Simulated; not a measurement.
CH8N2Si2 (charge +3): single-point calculation

System: CH8N2Si2, charge +3, multiplicity 2.
Method: UKS r2SCAN0/def2-SVP.

Some settings of this run were made unusual or wrong on purpose. The geometry comes from this level: PBE0-D4/def2-TZVP.

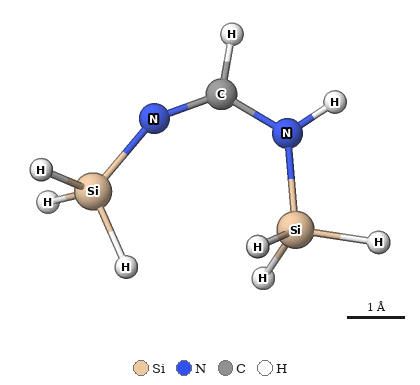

The input geometry (ball-and-stick view, seen at a tilt).

The input:
```yaml
crystal:
  periodic: [false, false, false]
  atoms:
    - {symbol: Si, position_ang: [-1.972627, 0.640833, -0.086638]}
    - {symbol: N, position_ang: [-0.517883, 1.256717, 0.531237]}
    - {symbol: C, position_ang: [0.716475, 1.126962, 0.724784]}
    - {symbol: N, position_ang: [1.526000, 0.083559, 0.365977]}
    - {symbol: Si, position_ang: [1.037081, -1.370859, -0.475911]}
    - {symbol: H, position_ang: [-2.942063, 0.542028, 1.035718]}
    - {symbol: H, position_ang: [-2.487345, 1.604844, -1.094145]}
    - {symbol: H, position_ang: [-1.926243, -0.701177, -0.746104]}
    - {symbol: H, position_ang: [1.271768, 1.921439, 1.243937]}
    - {symbol: H, position_ang: [2.493464, 0.196664, 0.626705]}
    - {symbol: H, position_ang: [0.483843, -1.051482, -1.812767]}
    - {symbol: H, position_ang: [0.043844, -2.135714, 0.313854]}
    - {symbol: H, position_ang: [2.294183, -2.148413, -0.611946]}
basis:
  gaussian: {orbitals: def2-SVP}
total_charge: 3
magnetization: {spin_polarized: true, initial_magnetization: 1}
hamiltonian: {xc: {name: r2SCAN0}}
output: {forces: true}
```

Command:
```bash
dft run in.yaml --threads 4 --pin off --events-out ev --progress --plain --max-ram 10444MiB
```

Log:
```
Functional definition: r2SCAN0
  name "r2SCAN0"
  cite "Bursch, Neugebauer, Ehlert & Grimme, J. Chem. Phys. 156, 134105 (2022) doi:10.1063/5.0086040"
  cite "Furness, Kaplan, Ning, Perdew & Sun, J. Phys. Chem. Lett. 11, 8208 (2020) doi:10.1021/acs.jpclett.0c02405"
  cite "Furness, Kaplan, Ning, Perdew & Sun, J. Phys. Chem. Lett. 11, 9248 (2020) doi:10.1021/acs.jpclett.0c03077"
  parent r2scan
  parameter a = 0.25
  parameter k0 = 0.174
  parameter k1 = 0.065
  parameter a1 = 4.9479
  exchange = (1 - a)*r2scan_x(k0 = k0, k1 = k1, a1 = a1) + a*exact_x
  correlation = r2scan_c
1172 factors; integrals over basis functions are off by at most 1.1e-3 eV
mean field evaluation 1: about -19784.2417 eV, gradient 1.0e2 eV
mean field evaluation 2: about -19239.8578 eV, gradient 2.4e2 eV
mean field evaluation 4: about -19801.8748 eV, gradient 7.3e1 eV
mean field evaluation 8: about -19842.8374 eV, gradient 1.2e1 eV
mean field evaluation 16: about -19845.0812 eV, gradient 3.7e-1 eV
mean field evaluation 32: about -19845.2434 eV, gradient 1.2e-3 eV
mean field evaluation 64: about -19845.3137 eV, gradient 1.9e-2 eV
mean field evaluation 96: about -19845.2376 eV, gradient 9.3e-2 eV
mean field evaluation 128: about -19845.3973 eV, gradient 1.6e-4 eV
mean field evaluation 160: about -19845.3901 eV, gradient 1.4e-1 eV
mean field evaluation 192: about -19845.3702 eV, gradient 5.0e-1 eV
mean field -19845.39729160 eV, -729.3048987727 hartree, gradient 2.0e-6 eV, S^2 1.673429; 19 other end points of the search recorded, 0 dependent functions left out
the calculation of the forces begins
reference -19845.39730178 eV, -729.3048991468 hartree; 27, 26 occupied and 91, 92 virtual orbitals, 1172 factors
Total energy: -19845.39730178 eV, -729.3048991468 hartree
Atom 0 at    -1.972627     0.640833    -0.086638 Å, force    -0.892209    -0.966262    -0.784779 eV/Å
Atom 1 at    -0.517883     1.256717     0.531237 Å, force    -0.828751    -1.081183    -0.683989 eV/Å
Atom 2 at     0.716475     1.126962     0.724784 Å, force     3.839903     0.071150     0.684433 eV/Å
Atom 3 at     1.526000     0.083559     0.365977 Å, force    -3.032791     0.993222    -0.077140 eV/Å
Atom 4 at     1.037081    -1.370859    -0.475911 Å, force     4.131498    -1.390291    -1.031033 eV/Å
Atom 5 at    -2.942063     0.542028     1.035718 Å, force    -1.250392     0.508702     1.169845 eV/Å
Atom 6 at    -2.487345     1.604844    -1.094145 Å, force    -0.840953     1.385492    -0.608338 eV/Å
Atom 7 at    -1.926243    -0.701177    -0.746104 Å, force     0.651717    -0.021929     0.168190 eV/Å
Atom 8 at     1.271768     1.921439     1.243937 Å, force    -0.139136     0.718500     0.346282 eV/Å
Atom 9 at     2.493464     0.196664     0.626705 Å, force     1.209958     0.182416     0.463703 eV/Å
Atom 10 at     0.483843    -1.051482    -1.812767 Å, force    -1.225906     0.469260    -0.711622 eV/Å
Atom 11 at     0.043844    -2.135714     0.313854 Å, force    -1.480814    -0.776884     0.770973 eV/Å
Atom 12 at     2.294183    -2.148413    -0.611946 Å, force    -0.142125    -0.092193     0.293474 eV/Å
Dipole moment:    -0.367971    -0.059596    -0.043620 e Å
```

What the run reported:

| quantity | value |
| --- | --- |
| outcome | converged |
| total energy | −19845.3973 eV |
| ⟨S²⟩ | 1.673 |
| SCF solution under orbital rotations | stable |
| largest force (length of the vector) | 4.479 eV/Å |
| hardware | 4 threads of Intel Xeon, 15 GiB of memory available, shared host |
| wall time | 42 s (CPU time 2.7 min) |
| peak memory | 0.57 GiB |

What went wrong:

This input holds a deliberate fault: charge. The program still converged, but the numbers can't be taken as results for the intended system. ⟨S²⟩ is 1.67 against 0.75 for a pure state: the solution is spin-contaminated.
